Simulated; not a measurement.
# What YZn (Fm-3m) distorts into, part 2 of 3

Wanted: the energy along a soft mode of YZn (Fm-3m) and the structure at the end.

DFT PBEsol, scalar-relativistic, plane waves, PAW; PAW set soft_1.

So far, highest frequency on the path or at a solved wavevector (cm⁻¹): step 2 (response at finite wavevector) 175. Also lowest frequency on the path (cm⁻¹): step 2 -70.5.

## Step 6: Relaxation from the frozen mode

Starting from the lowest point found, all atoms and the cell are let go, so that strain and other modes of the same symmetry can join in.

input.yaml

```yaml
crystal:
  lattice:
    - [0.0, 0.0, -5.8298266502]
    - [5.8298266502, 0.0, 0.0]
    - [2.9149133251, -5.8298266502, -2.9149133251]
  atoms:
    - { symbol: "Y", position: [0.8195140529, 0.25, 0.5] }
    - { symbol: "Y", position: [0.1804859471, 0.75, 0.5] }
    - { symbol: "Y", position: [0.4304859471, 0.5, 0.0] }
    - { symbol: "Y", position: [0.0695140529, 0.0, 0.0] }
    - { symbol: Zn, position: [0.5771892591, 0.0, 0.0] }
    - { symbol: Zn, position: [-0.0771892591, 0.5, 0.0] }
    - { symbol: Zn, position: [0.3271892591, 0.25, 0.5] }
    - { symbol: Zn, position: [0.6728107409, 0.75, 0.5] }
kpoints:
  mp_grid: { grid: [8, 8, 8] }
hamiltonian:
  xc: pbesol
  pseudopotentials: { kind: paw, paw: { folder: soft_1 }, xc_functional: pbe }
scf:
  occupations: { method: methfessel_paxton, width: 0.2 }
output:
  forces: true
  stress: true
  eigenvalues: true
relax:
  adjacent_minimum: "off"
  f_tol: 0.002
  max_steps: 120
  cell: { stress_tol: 0.03 }
```

Started as:

```
$ dft run input.yaml --threads 4 --pin off --max-ram 10240MiB --backend cpu --events-out ev --progress --plain --runs-dir out
```

Numbers of over 12 decimals in the logs are rounded to 6 here.

Output:

```text
[...]
Crystal: 8 atoms, lattice volume = 198.138 Å³
Basis set: ecut = 420 eV, 3827 PW (Γ), exchange–correlation on 80×80×96 points (8 copies of the dense FFT grid, shifted against one another)
Bands: 56, of which v1, the nominal top of the filled ones, is band 46 counted from 1 (45 counted from 0)
Symmetry: 8 space group operations
[...]
k-points: 95 of 512
[...]
SCF iter   1: F=—  HF=-28308.287760 eV  |F-HF|=—  |Δ(HF+E_count)|=         —  Δρ=8.94e-2  dr2=1.52e1  ethr=3.10e-3  ⟨swp⟩=5.7  Hψ=20771  notcnv=0
[...]
SCF iter   9: F=-28304.785399 eV  HF=-28304.785399 eV  |F-HF|=3.30e-8  |Δ(HF+E_count)|=   1.65e-7  S|Δr|=    0.00e0  Δρ=4.87e-6  dr2=4.16e-8  ethr=1.09e-10  ⟨swp⟩=12.2  Hψ=24292  notcnv=0
SCF 1 converged in 9 iterations: F = -28304.785399 eV  dr2 = 4.16e-8
[...]
relax step   1: F+E_penalty+E_count = -28304.78539871 eV  Δ(F+E_penalty+E_count) = +0.000e0 eV  max|allowed force component| = 3.242e-1 eV/Å  Δτ_max = 0.0000 Å  P = -1.885 GPa  Ω = 198.138 Å³  (9 SCF iters, dr2 threshold 1.00e-7 eV, accepted)
Crystal: 8 atoms, lattice volume = 187.814 Å³
Basis set: ecut = 420 eV, 3663 PW (Γ), exchange–correlation on 80×80×96 points (8 copies of the dense FFT grid, shifted against one another)
[...]
iter 1 solved again at ethr=1.60e-4 eV; its pass at ethr=3.10e-3 eV (dr2=1.47e-1 eV) is discarded
[...]
SCF iter   7: F=-28305.155342 eV  HF=-28305.155343 eV  |F-HF|=1.59e-7  |Δ(HF+E_count)|=   1.38e-6  S|Δr|=    0.00e0  Δρ=1.63e-5  dr2=5.64e-7  ethr=8.70e-10  ⟨swp⟩=9.3  Hψ=28097  notcnv=0
SCF 2 converged in 7 iterations: F = -28305.155342 eV  dr2 = 5.64e-7
relax step   2: F+E_penalty+E_count = -28305.15534243 eV  Δ(F+E_penalty+E_count) = -3.699e-1 eV  max|allowed force component| = 3.328e-1 eV/Å  Δτ_max = 0.0761 Å  P = +0.341 GPa  Ω = 187.814 Å³  energy of the carried Pulay correction = +1.835e-3 eV  (7 SCF iters, dr2 threshold 8.00e-7 eV, accepted)
Crystal: 8 atoms, lattice volume = 181.730 Å³
Basis set: ecut = 420 eV, 3549 PW (Γ), exchange–correlation on 80×80×96 points (8 copies of the dense FFT grid, shifted against one another)
[...]
SCF iter   8: F=-28305.475674 eV  HF=-28305.475674 eV  |F-HF|=7.62e-9  |Δ(HF+E_count)|=   2.16e-6  S|Δr|=    0.00e0  Δρ=1.64e-5  dr2=2.84e-7  ethr=8.70e-10  ⟨swp⟩=10.5  Hψ=32972  notcnv=0
SCF 3 converged in 8 iterations: F = -28305.475674 eV  dr2 = 2.84e-7
[...]
relax step   3: F+E_penalty+E_count = -28305.47567448 eV  Δ(F+E_penalty+E_count) = -3.203e-1 eV  max|allowed force component| = 2.164e-1 eV/Å  Δτ_max = 0.1949 Å  P = +0.346 GPa  Ω = 181.730 Å³  energy of the carried Pulay correction = +2.963e-3 eV  (8 SCF iters, dr2 threshold 8.00e-7 eV, accepted)
[... from here on, the SCF cycles and remarks between the steps are left out ...]
relax step   4: F+E_penalty+E_count = -28305.59931416 eV  Δ(F+E_penalty+E_count) = -1.236e-1 eV  max|allowed force component| = 1.495e-1 eV/Å  Δτ_max = 0.1951 Å  P = +0.314 GPa  Ω = 178.745 Å³  energy of the carried Pulay correction = +3.530e-3 eV  (9 SCF iters, dr2 threshold 8.00e-7 eV, accepted)
relax step   5: F+E_penalty+E_count = -28305.61486406 eV  Δ(F+E_penalty+E_count) = -1.555e-2 eV  max|allowed force component| = 1.064e-1 eV/Å  Δτ_max = 0.0865 Å  P = -0.581 GPa  Ω = 182.778 Å³  energy of the carried Pulay correction = +2.766e-3 eV  (8 SCF iters, dr2 threshold 8.00e-7 eV, accepted)
relax step   6: F+E_penalty+E_count = -28305.62974895 eV  Δ(F+E_penalty+E_count) = -1.488e-2 eV  max|allowed force component| = 1.038e-1 eV/Å  Δτ_max = 0.0510 Å  P = -0.362 GPa  Ω = 181.317 Å³  energy of the carried Pulay correction = +3.041e-3 eV  (8 SCF iters, dr2 threshold 8.00e-7 eV, accepted)
relax step   7: F+E_penalty+E_count = -28305.63827577 eV  Δ(F+E_penalty+E_count) = -8.527e-3 eV  max|allowed force component| = 2.174e-2 eV/Å  Δτ_max = 0.0246 Å  P = +0.070 GPa  Ω = 179.253 Å³  energy of the carried Pulay correction = +3.433e-3 eV  (8 SCF iters, dr2 threshold 6.74e-7 eV, accepted)
relax step   8: F+E_penalty+E_count = -28305.63851286 eV  Δ(F+E_penalty+E_count) = -2.371e-4 eV  max|allowed force component| = 2.604e-2 eV/Å  Δτ_max = 0.0181 Å  P = -0.048 GPa  Ω = 179.748 Å³  energy of the carried Pulay correction = +3.339e-3 eV  (8 SCF iters, dr2 threshold 8.01e-8 eV, accepted)
relax step   9: F+E_penalty+E_count = -28305.63899130 eV  Δ(F+E_penalty+E_count) = -4.784e-4 eV  max|allowed force component| = 5.690e-3 eV/Å  Δτ_max = 0.0051 Å  P = +0.011 GPa  Ω = 179.616 Å³  energy of the carried Pulay correction = +3.364e-3 eV  (6 SCF iters, dr2 threshold 1.25e-7 eV, accepted)
relax step  10: F+E_penalty+E_count = -28305.63901106 eV  Δ(F+E_penalty+E_count) = -1.976e-5 eV  max|allowed force component| = 2.651e-4 eV/Å  Δτ_max = 0.0019 Å  P = -0.001 GPa  Ω = 179.630 Å³  energy of the carried Pulay correction = +3.361e-3 eV  (7 SCF iters, dr2 threshold 2.74e-9 eV, accepted)
Basis set: ecut = 420 eV, 3541 PW (Γ), exchange–correlation on 90×72×96 points (8 copies of the dense FFT grid, shifted against one another)
[...]
SCF iter   7: F=-28305.636210 eV  HF=-28305.636210 eV  |F-HF|=7.28e-12  |Δ(HF+E_count)|=  2.91e-11  S|Δr|=    0.00e0  Δρ=6.26e-8  dr2=5.81e-12  ethr=1.00e-12  ⟨swp⟩=4.6  Hψ=26086  notcnv=0
SCF 11 converged in 7 iterations: F = -28305.636210 eV  dr2 = 5.81e-12
relax step  11: F+E_penalty+E_count = -28305.63620992 eV  Δ(F+E_penalty+E_count) = +2.801e-3 eV  max|allowed force component| = 2.989e-4 eV/Å  Δτ_max = 0.0000 Å  P = -0.008 GPa  Ω = 179.630 Å³  stress off target by 1.78e-2 GPa  SCF on the basis re-selected at this cell (its energy is not comparable with the rows above)  (7 SCF iters)
basis re-selected at this cell: Δ(F+E_penalty+E_count) = +2.801e-3 eV, ΔP = -0.007 GPa vs the last step (what re-selecting the basis moved, of the pressure what is left beyond the Pulay correction that the steps carried, after the strain that the cell walked since its last selection, with what the two solves' SCF thresholds leave and, on support functions, any second-order correction that the steps lacked; it is no measure of the basis error at this ecutwfc). The dense FFT grid was sized anew with the basis: this SCF ran on 45×36×48 points, the steps before it on 40×40×48, so part of this shift can come from that change (see relax.cell in the input reference). [rest of the remark cut]
SCF converged after 7 iterations
[...]
Free energy (F): -28305.636210 eV
[...]
Internal energy: -28305.640576 eV  (E = F + TS)
E sigma→0 (E₀):  -28305.637302 eV
Entropy (-TS):   0.004366 eV (0.546 meV/atom)
Fermi energy:    10.468196 eV
Step filling:    the computed levels leave a gap of 0.0113 eV = 0.1 smearing widths at the electron count; against every level under it full and every level over it empty, smearing changes F+E_penalty+E_count by +1.415 meV and its σ→0 estimate by +0.323 meV
[...]
--- Forces (eV/Å), atoms counted from 1 ---
  atom   1  Y      0.00000000     0.00029891     0.00027772
  atom   2  Y      0.00000000     0.00029891    -0.00027772
  atom   3  Y      0.00000000    -0.00029891    -0.00027772
  atom   4  Y      0.00000000    -0.00029891     0.00027772
  atom   5  Zn     0.00000000    -0.00014794     0.00029715
  atom   6  Zn     0.00000000    -0.00014794    -0.00029715
  atom   7  Zn     0.00000000     0.00014794     0.00029715
  atom   8  Zn     0.00000000     0.00014794    -0.00029715
  max |Σ_I F_I| component: 1.65e-17 eV/Å
--- Stress (GPa, compression-positive) ---
       -0.017782       0.000000       0.000000
        0.000000      -0.009695       0.000000
        0.000000       0.000000       0.004193
  P = ⅓ Tr σ = -0.0078 GPa (-0.078 kbar)
--- Band table (eV; the first three rows and the last of 95) ---
  k-point 0: bands = [... 42 lower, 9.6196, 9.8219, 10.1785, 10.3018, 10.7236, 10.7303, 11.7052, 12.0042, ... 6 higher]
  k-point 1: bands = [... 42 lower, 9.4071, 9.8854, 10.2098, 10.3332, 10.7281, 10.9464, 11.6762, 12.0074, ... 6 higher]
  k-point 2: bands = [... 42 lower, 9.0543, 9.9853, 10.0561, 10.5930, 10.6968, 11.2517, 11.4922, 11.6729, ... 6 higher]
  k-point 94: bands = [... 42 lower, 9.0845, 9.0845, 10.1514, 10.1514, 10.9531, 10.9531, 11.3580, 11.3580, ... 6 higher]
--- Relaxed structure (10 steps of the walk, 10 accepted, 1 SCFs on fresh bases) ---
  F+E_penalty+E_count = -28305.63620992 eV   max|allowed force component| = 2.989e-4 eV/Å   (the final SCF, on the basis selected at the relaxed cell)
  cell:  # Å, volume = 179.6302 Å³
    - [0.0, 0.0, -6.245358]
    - [5.152228, 0.0, 0.0]
    - [2.576114, -5.582478, -3.122679]
  atoms:
    - { symbol: Y, position: [0.817285, 0.234759, 0.530482] }
    - { symbol: Y, position: [0.152233, 0.734759, 0.530482] }
    - { symbol: Y, position: [0.432715, 0.515241, -0.030482] }
    - { symbol: Y, position: [0.097767, 0.015241, -0.030482] }
    - { symbol: Zn, position: [0.597702, -0.026402, 0.052805] }
    - { symbol: Zn, position: [-0.150507, 0.473598, 0.052805] }
    - { symbol: Zn, position: [0.400507, 0.276402, 0.447195] }
    - { symbol: Zn, position: [0.652298, 0.776402, 0.447195] }
```

Elapsed: 3.8 min, on 4 threads of Arm Neoverse V1, shared host; peak memory 1.1 GiB.

The steps of the relaxation:

```
step  energy less that of the first step (eV)  largest force component (eV/Å)  pressure (GPa)  volume (Å³)
   1                                   0.0000                          0.3242           -1.89       198.14
   2                                  -0.3699                          0.3328            0.34       187.81
   3                                  -0.6903                          0.2164            0.35       181.73
   4                                  -0.8139                          0.1495            0.31       178.75
   5                                  -0.8295                          0.1064           -0.58       182.78
   6                                  -0.8443                          0.1038           -0.36       181.32
   7                                  -0.8529                          0.0217            0.07       179.25
   8                                  -0.8531                          0.0260           -0.05       179.75
   9                                  -0.8536                          0.0057            0.01       179.62
  10                                  -0.8536                          0.0003            0.00       179.63
 11*                                  -0.8508                          0.0003           -0.01       179.63
```

Relaxation steps marked * repeat the geometry before them on a plane-wave basis chosen anew for their cell, so energy and pressure can jump there.

The run keeps the 8 symmetry operations that it works with, so distortions that break them were not tested.

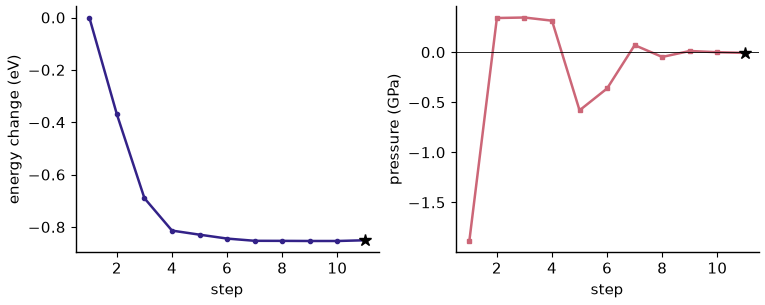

Energy and pressure along the relaxation. Stars mark steps on a basis chosen anew.

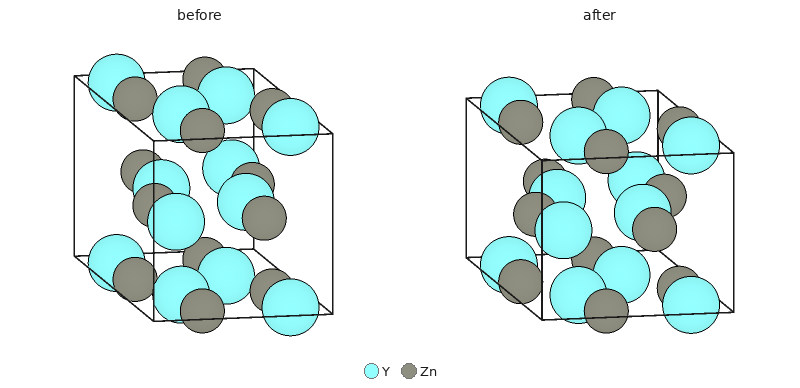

Before and after, at one scale.

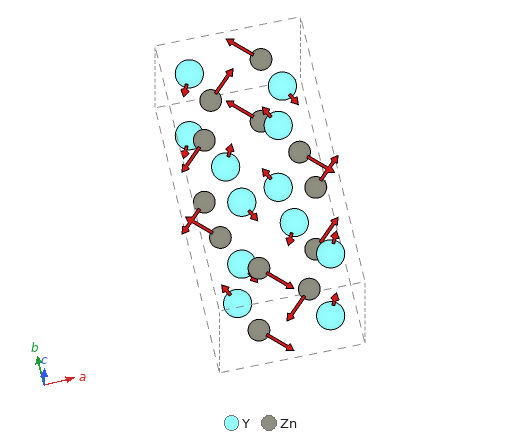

Displacements in the relaxation, exaggerated, measured against the changing cell; the longest in the cell stands for 0.42 Å. Some periodic images of atoms are drawn too.

```
conventional cell, symmetrised  before   after   change
                         a (Å)   5.830   6.245   +7.1 %
                         b (Å)  11.660  11.165   -4.2 %
                         c (Å)   5.830   5.152  -11.6 %
              volume (Å³/atom)   24.77   22.45   -9.3 %
```

The atoms that moved most (Å, as changes of fractional coordinates times the final cell):

```
atom     dx      dy      dz  length
 Zn6  0.000  -0.295   0.293   0.416
 Zn5  0.000  -0.295  -0.293   0.416
 Zn8  0.000   0.295   0.293   0.416
 Zn7  0.000   0.295  -0.293   0.416
  Y1  0.000  -0.170  -0.081   0.189
  Y3  0.000   0.170   0.081   0.189
  Y4  0.000   0.170  -0.081   0.189
  Y2  0.000  -0.170   0.081   0.189
```

Final coordinates:

```
Y Zn
1.0
     0.00000    0.00000   -6.24536
     5.15223    0.00000    0.00000
     2.57611   -5.58248   -3.12268
Y Zn
4 4
Direct
  0.81728 0.23476 0.53048
  0.15223 0.73476 0.53048
  0.43272 0.51524 0.96952
  0.09777 0.01524 0.96952
  0.59770 0.97360 0.05280
  0.84949 0.47360 0.05280
  0.40051 0.27640 0.44720
  0.65230 0.77640 0.44720
```

This step gave:

```yaml
pressure: -0.007761 GPa
volume_per_atom: 22.45 Å³
```

The distorted start has space group Ibam; the relaxation ends in Ibam.

## Step 7: The new phase in its own primitive cell

The relaxed structure is symmetrised, reduced to its primitive cell and relaxed tightly, as its phonons need.

input.yaml

```yaml
crystal:
  lattice:
    - [-3.1226788105, 5.582477574, 2.5761137567]
    - [3.1226788105, -5.582477574, 2.5761137567]
    - [3.1226788105, 5.582477574, -2.5761137567]
  atoms:
    - { symbol: "Y", position: [0.8597589643, 0.167474417, 0.0272333813] }
    - { symbol: "Y", position: [0.3597589643, 0.332525583, 0.6922845473] }
    - { symbol: "Y", position: [0.1402410357, 0.832525583, 0.9727666187] }
    - { symbol: "Y", position: [0.6402410357, 0.667474417, 0.3077154527] }
    - { symbol: Zn, position: [0.5985975436, 0.1258954784, 0.724493022] }
    - { symbol: Zn, position: [0.0985975436, 0.3741045216, 0.4727020652] }
    - { symbol: Zn, position: [0.9014024564, 0.6258954784, 0.5272979348] }
    - { symbol: Zn, position: [0.4014024564, 0.8741045216, 0.275506978] }
kpoints:
  mp_grid: { grid: [10, 10, 10] }
hamiltonian:
  xc: pbesol
  pseudopotentials: { kind: paw, paw: { folder: soft_1 }, xc_functional: pbe }
scf:
  occupations: { method: methfessel_paxton, width: 0.2 }
output:
  forces: true
  stress: true
  eigenvalues: true
relax:
  adjacent_minimum: "off"
  f_tol: 0.001
  max_steps: 60
  cell: { stress_tol: 0.01 }
```

Output:

```text
[...]
Crystal: 8 atoms, lattice volume = 179.630 Å³
Basis set: ecut = 420 eV, 3541 PW (Γ), exchange–correlation on 96×96×96 points (8 copies of the dense FFT grid, shifted against one another)
Bands: 56, of which v1, the nominal top of the filled ones, is band 46 counted from 1 (45 counted from 0)
Symmetry: 8 space group operations
[...]
k-points: 171 of 1000
[...]
atoms:
    - { symbol: Y, position: [0.859769, 0.167450, 0.027219] }
    - { symbol: Y, position: [0.359769, 0.332550, 0.692319] }
    - { symbol: Y, position: [0.140231, 0.832550, 0.972781] }
    - { symbol: Y, position: [0.640231, 0.667450, 0.307681] }
    - { symbol: Zn, position: [0.598534, 0.125871, 0.724405] }
    - { symbol: Zn, position: [0.098534, 0.374129, 0.472663] }
    - { symbol: Zn, position: [0.901466, 0.625871, 0.527337] }
    - { symbol: Zn, position: [0.401466, 0.874129, 0.275595] }
[key lines of the parts left out:]
SCF converged after 5 iterations
Free energy (F): -28305.636668 eV
Fermi energy:    10.467050 eV
P = ⅓ Tr σ = 0.0020 GPa (0.020 kbar)
```

Elapsed: 1.9 min, on 4 threads; peak memory 1.5 GiB.

Little changed from the start: no atom moved by 0.005 Å and no cell edge by 0.1 %.

This step gave:

```yaml
pressure: 0.002000 GPa
```

The largest force component left is 0.19 meV/Å and the pressure is 0.002 GPa, within the tolerances set. The cell now holds 22.45 Å³/atom.

[end of part 2 of 3]

[Logs are printed without paths, hosts, clocks, repeated set-up lines and the standing remarks that a program may print on its own settings, such as how far it seeks lower states.]

[Hosts, paths, dates, database ids (printed as entryN), source tags and the programs' standing remarks are cut or masked in the printed files.]
